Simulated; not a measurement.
# BH2 (doublet): wave-function methods side by side at distance B1–H2 = 1.191 Å, aug-cc-pVTZ, part 2 of 2

Gaussian basis; aug-cc-pVTZ, core rule «outside noble gas», up to 1 orbitals frozen. Earlier steps stand in the parts before.

## 10. CASSCF and NEVPT2, 3 electrons in 3 orbitals

The input, in.yaml:

```yaml
crystal:
  periodic: [false, false, false]
  atoms:
    - {symbol: B, position_ang: [0.000000, -0.080006, 0.000000]}
    - {symbol: H, position_ang: [0.000000, 0.429067, -1.077008]}
    - {symbol: H, position_ang: [0.000000, 0.429067, 1.077008]}
basis:
  gaussian: {orbitals: aug-cc-pVTZ}
magnetization: {spin_polarized: false, initial_magnetization: 1}
correlation: {method: sc_nevpt2, electrons: outside_noble_gas, active_space: {window: {electrons: 3, orbitals: 3}}}
```

The run is started by

```
> dft run in.yaml --threads 5 --pin off --events-out ev --progress --plain --max-ram 82944MiB --backend cuda --devices 0, --max-vram 75GiB
```

The program printed:

```text
Functional definition: HF
  name "HF"
  cite "Fock, Z. Phys. 61, 126 (1930) doi:10.1007/BF01340294"
  parent pbe
  exchange = exact_x
  correlation = 0
518 factors; integrals over basis functions are off by at most 1.1e-3 eV
mean field evaluation 1: about -700.2102 eV, gradient 8.9e0 eV
mean field evaluation 2: about -700.2103 eV, gradient 8.9e0 eV
mean field evaluation 4: about -700.9289 eV, gradient 6.1e-1 eV
mean field evaluation 8: about -700.9372 eV, gradient 7.7e-2 eV
mean field evaluation 16: about -698.9162 eV, gradient 4.3e0 eV
mean field evaluation 32: about -700.9351 eV, gradient 3.5e-1 eV
mean field -700.93726897 eV, -25.7589695222 hartree, gradient 1.1e-6 eV, S^2 0.750000; 5 other end points of the search recorded, 0 dependent functions left out
reference -700.93726897 eV, -25.7589695222 hartree; 4, 3 occupied and 88, 89 virtual orbitals, 518 factors
state -701.31404028 eV, -25.7728156125 hartree
state -701.31404028 eV, -25.7728156125 hartree; corrected -703.19494892 eV, -25.8419377302 hartree
Total energy: -703.19494892 eV, -25.8419377302 hartree
```

Run time: 1.6 s. Hardware: 1 × H100 with 5 threads of AMD EPYC 7R13, shared host; peak host memory 0.78 GiB.

From the report: 9 determinants; active occupations 1.98, 1.00, 0.02.

## 11. CASSCF and MRCISD+Q, 5 electrons in 6 orbitals

in.yaml: that of step 10 with these lines changed.

```diff
@@ -9,2 +9,2 @@
 magnetization: {spin_polarized: false, initial_magnetization: 1}
-correlation: {method: sc_nevpt2, electrons: outside_noble_gas, active_space: {window: {electrons: 3, orbitals: 3}}}
+correlation: {method: fic_mrcisd_q, electrons: outside_noble_gas, active_space: {window: {electrons: 5, orbitals: 6}, shells: [{species: B, l: s, shell: 2}, {species: B, l: p, shell: 2}, {species: H, l: s, shell: 1}]}}
```

Launched as before.

The program printed, cut to the lines that bear on the results:

```text
Functional definition: HF
  name "HF"
  cite "Fock, Z. Phys. 61, 126 (1930) doi:10.1007/BF01340294"
  parent pbe
[...]
1023 factors; integrals over basis functions are off by at most 2.0e-7 eV
[...]
mean field -700.93726898 eV, -25.7589695225 hartree, gradient 1.7e-6 eV, S^2 0.750000; 5 other end points of the search recorded, 0 dependent functions left out
reference -700.93726898 eV, -25.7589695225 hartree; 4, 3 occupied and 88, 89 virtual orbitals, 1023 factors
state -701.88240599 eV, -25.7937026670 hartree
contracted CI cycle   1: correlation 0.00000000 eV, 0.0000000000 hartree, residual 1.25e1 eV
contracted CI cycle   2: correlation -1.76601752 eV, -0.0648999467 hartree, residual 2.85e0 eV
contracted CI cycle   3: correlation -1.85647450 eV, -0.0682241795 hartree, residual 6.93e-1 eV
contracted CI cycle   4: correlation -1.86202140 eV, -0.0684280242 hartree, residual 1.75e-1 eV
contracted CI cycle   5: correlation -1.86238397 eV, -0.0684413486 hartree, residual 4.78e-2 eV
contracted CI cycle   6: correlation -1.86240947 eV, -0.0684422856 hartree, residual 1.32e-2 eV
contracted CI cycle   7: correlation -1.86241132 eV, -0.0684423536 hartree, residual 3.44e-3 eV
contracted CI cycle   8: correlation -1.86241145 eV, -0.0684423584 hartree, residual 9.60e-4 eV
state -701.88240599 eV, -25.7937026670 hartree; corrected -703.80554605 eV, -25.8643767609 hartree
Total energy: -703.80554605 eV, -25.8643767609 hartree
Checks for a lower state left out: starts, orbital_swaps
```

Run time: 1.5 s. Hardware: 1 × H100 with 5 threads of AMD EPYC 7R13, shared host; peak host memory 0.79 GiB.

From the report: 76 determinants; active occupations 1.98, 1.98, 1.00, 0.02, 0.02, 0.01.

## 12. CASSCF and NEVPT2, 5 electrons in 6 orbitals

The input, in.yaml:

```yaml
crystal:
  periodic: [false, false, false]
  atoms:
    - {symbol: B, position_ang: [0.000000, -0.080006, 0.000000]}
    - {symbol: H, position_ang: [0.000000, 0.429067, -1.077008]}
    - {symbol: H, position_ang: [0.000000, 0.429067, 1.077008]}
basis:
  gaussian: {orbitals: aug-cc-pVTZ}
magnetization: {spin_polarized: false, initial_magnetization: 1}
correlation: {method: sc_nevpt2, electrons: outside_noble_gas, active_space: {window: {electrons: 5, orbitals: 6}, shells: [{species: B, l: s, shell: 2}, {species: B, l: p, shell: 2}, {species: H, l: s, shell: 1}]}}
```

The run is started by

```
> dft run in.yaml --threads 1 --pin off --events-out ev --progress --plain --max-ram 2764MiB --backend cpu
```

The program printed:

```text
Functional definition: HF
  name "HF"
  cite "Fock, Z. Phys. 61, 126 (1930) doi:10.1007/BF01340294"
  parent pbe
  exchange = exact_x
  correlation = 0
1023 factors; integrals over basis functions are off by at most 2.0e-7 eV
mean field evaluation 1: about -700.2102 eV, gradient 8.9e0 eV
mean field evaluation 2: about -700.2103 eV, gradient 8.9e0 eV
mean field evaluation 4: about -700.9290 eV, gradient 6.1e-1 eV
mean field evaluation 8: about -700.9373 eV, gradient 1.6e-4 eV
mean field evaluation 16: about -699.5292 eV, gradient 4.4e-2 eV
mean field evaluation 32: about -700.9352 eV, gradient 3.4e-1 eV
mean field -700.93726898 eV, -25.7589695225 hartree, gradient 1.7e-6 eV, S^2 0.750000; 5 other end points of the search recorded, 0 dependent functions left out
reference -700.93726898 eV, -25.7589695225 hartree; 4, 3 occupied and 88, 89 virtual orbitals, 1023 factors
state -701.88240599 eV, -25.7937026670 hartree
state -701.88240599 eV, -25.7937026670 hartree; corrected -703.33151279 eV, -25.8469563598 hartree
Total energy: -703.33151279 eV, -25.8469563598 hartree
Checks for a lower state left out: starts, orbital_swaps
```

It took 3.1 s on 1 thread of AMD EPYC 7R13, shared host.

From the report: 76 determinants; active occupations 1.98, 1.98, 1.00, 0.02, 0.02, 0.01.

## 13. Full CI

The input, in.yaml:

```yaml
crystal:
  periodic: [false, false, false]
  atoms:
    - {symbol: B, position_ang: [0.000000, -0.080006, 0.000000]}
    - {symbol: H, position_ang: [0.000000, 0.429067, -1.077008]}
    - {symbol: H, position_ang: [0.000000, 0.429067, 1.077008]}
basis:
  gaussian: {orbitals: aug-cc-pVTZ}
magnetization: {spin_polarized: false, initial_magnetization: 1}
correlation: {method: fci, electrons: outside_noble_gas}
```

The run is started by

```
> dft run in.yaml --threads 5 --pin off --events-out ev --progress --plain --max-ram 82944MiB --backend cuda --devices 0, --max-vram 75GiB
```

The program printed, cut to the lines that bear on the results:

```text
Functional definition: HF
  name "HF"
  cite "Fock, Z. Phys. 61, 126 (1930) doi:10.1007/BF01340294"
  parent pbe
[...]
1023 factors; integrals over basis functions are off by at most 2.0e-7 eV
[...]
mean field -700.93726898 eV, -25.7589695225 hartree, gradient 1.7e-6 eV, S^2 0.750000; 5 other end points of the search recorded, 0 dependent functions left out
[...]
determinant -700.93726898 eV, -25.7589695225 hartree, with singles and doubles -703.82718163 eV, -25.8651718537 hartree
determinant -699.52923780 eV, -25.7072253312 hartree, with singles and doubles -702.67215503 eV, -25.8227254089 hartree
1 core orbitals not correlated: weight in the atoms' cores, before any rotation towards them, 1.000 or more for the frozen orbitals, at most 0.000 for the correlated occupied ones
reference -700.93726898 eV, -25.7589695225 hartree; 3, 2 occupied and 88, 89 virtual orbitals, 1023 factors
state -703.81314654 eV, -25.8646560738 hartree
Total energy: -703.81314654 eV, -25.8646560738 hartree
```

Run time: 7.4 min. Hardware: 1 × H100 with 5 threads of AMD EPYC 7R13, shared host; peak host memory 14 GiB.

From the report: 124,756,314 determinants, symmetry A1.

## 14. How many determinants matter

Natural occupations of the FCI state about the gap (report; correlated orbitals 1 to 10): 1.954, 1.953, 0.987, 0.020, 0.019, 0.017, 0.008, 0.008, 0.008, 0.005. The count of effectively unpaired electrons, Σ n²(2 − n)², is 1.02; a single determinant of this spin has 1.

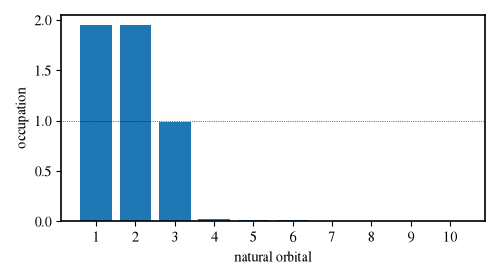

Natural occupations of the FCI state.

## 15. All levels against the top one

The yardstick is full CI for this spin, exact in this basis with these frozen cores. Rows without a time come out of other runs: HF, MP2 and CCSD of CCSD(T), CCSDT of CCSDT(Q), CASSCF and MRCISD of the multireference runs.

Differences are taken before rounding.

```csv
method,energy from the lowest RHF (meV),from FCI (meV),time
RHF,0.0,+2875.9,
UHF,-39.5,+2836.4,
RMP2,-2307.2,+568.7,
UMP2,-2309.7,+566.2,
CISD,-2752.0,+123.9,6 s
RCCSD,-2806.9,+69.0,
UCCSD,-2807.8,+68.0,
RCCSD(T),-2862.7,+13.1,3.2 s
UCCSD(T),-2863.1,+12.8,4.2 s
BCCD(T),-2862.8,+13.1,6 s
RCCSDT,-2875.0,+0.8,
UCCSDT,-2875.4,+0.5,
RCCSDT(Q),-2875.8,+0.1,2.6 s (GPU)
UCCSDT(Q),-2876.2,-0.3,2.6 s (GPU)
CASSCF pair,-376.8,+2499.1,
NEVPT2 pair,-2257.7,+618.2,1.6 s (GPU)
MRCISD pair,-2770.5,+105.4,
MRCISD+Q pair,-2878.2,-2.3,1.9 s (GPU)
CASSCF valence,-945.1,+1930.7,
NEVPT2 valence,-2394.2,+481.6,3.1 s
MRCISD valence,-2807.5,+68.3,
MRCISD+Q valence,-2868.3,+7.6,1.5 s (GPU)
FCI,-2875.9,0,7.4 min (GPU)
```

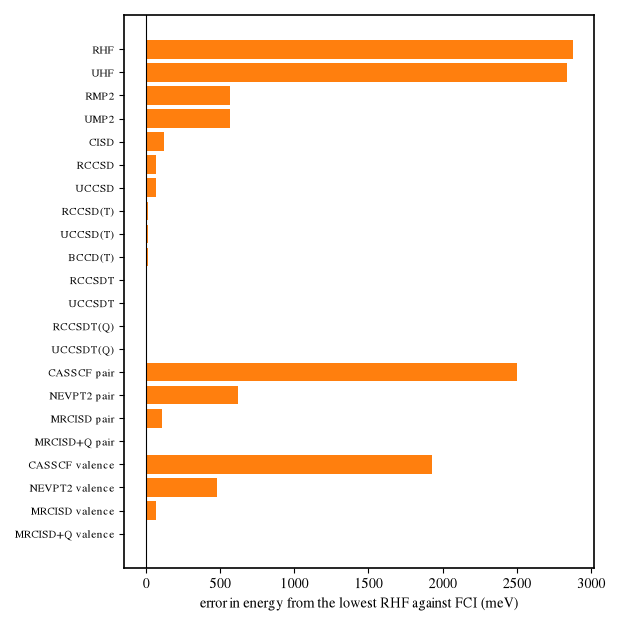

How far each level lands from FCI.

Some runs used a GPU and others CPU threads alone; cost is compared among the CPU runs only.

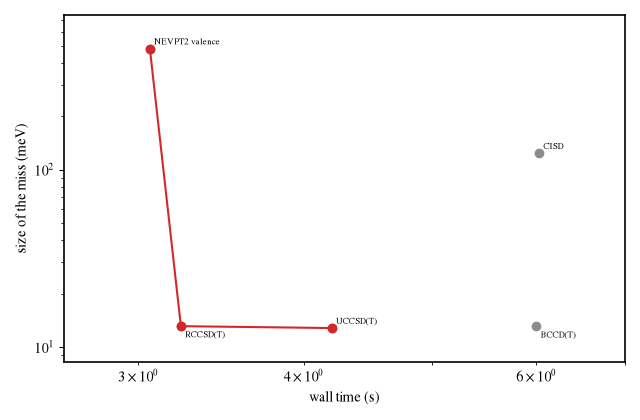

Miss against cost. Red marks the levels that no quicker level drawn beats. Times are from a shared host.

## 16. Results

What follows sums up all 2 parts.

```
                         quantity                                                                                               value
         FCI below the RHF energy                                                                                          -2.8759 eV
                    RMP2 from FCI                                                                                          +568.7 meV
                    UMP2 from FCI                                                                                          +566.2 meV
                   RCCSD from FCI                                                                                           +69.0 meV
                RCCSD(T) from FCI                                                                                           +13.1 meV
                UCCSD(T) from FCI                                                                                           +12.8 meV
               RCCSDT(Q) from FCI                                                                                            +0.1 meV
               UCCSDT(Q) from FCI                                                                                            -0.3 meV
             NEVPT2 pair from FCI                                                                                          +618.2 meV
           MRCISD+Q pair from FCI                                                                                            -2.3 meV
          NEVPT2 valence from FCI                                                                                          +481.6 meV
levels within 1 kcal/mol (43 meV)  RCCSD(T), UCCSD(T), BCCD(T), RCCSDT, UCCSDT, RCCSDT(Q), UCCSDT(Q), MRCISD+Q pair, MRCISD+Q valence
                    T1 diagnostic                                                                                               0.016
   effectively unpaired electrons                                                                                                1.02
```

**Reading.** RCCSD(T) misses by +13.1 meV, 0.5 % of the correlation energy. MRCISD+Q pair falls below full CI: the +Q correction isn't variational, and the cores differ from full CI's. One determinant dominates. Of the multireference levels listed MRCISD+Q pair comes nearest in total energy (-2.3 meV), which doesn't show that its space is the better one. These misses are within one basis, not against nature; the frozen cores of restricted and unrestricted runs differ, which can shift their rows.

For cost: UCCSD(T) gets within 12.8 meV in 4.2 s; the quickest level in the cost chart, NEVPT2 valence, takes 3.1 s and misses by 481.6 meV.
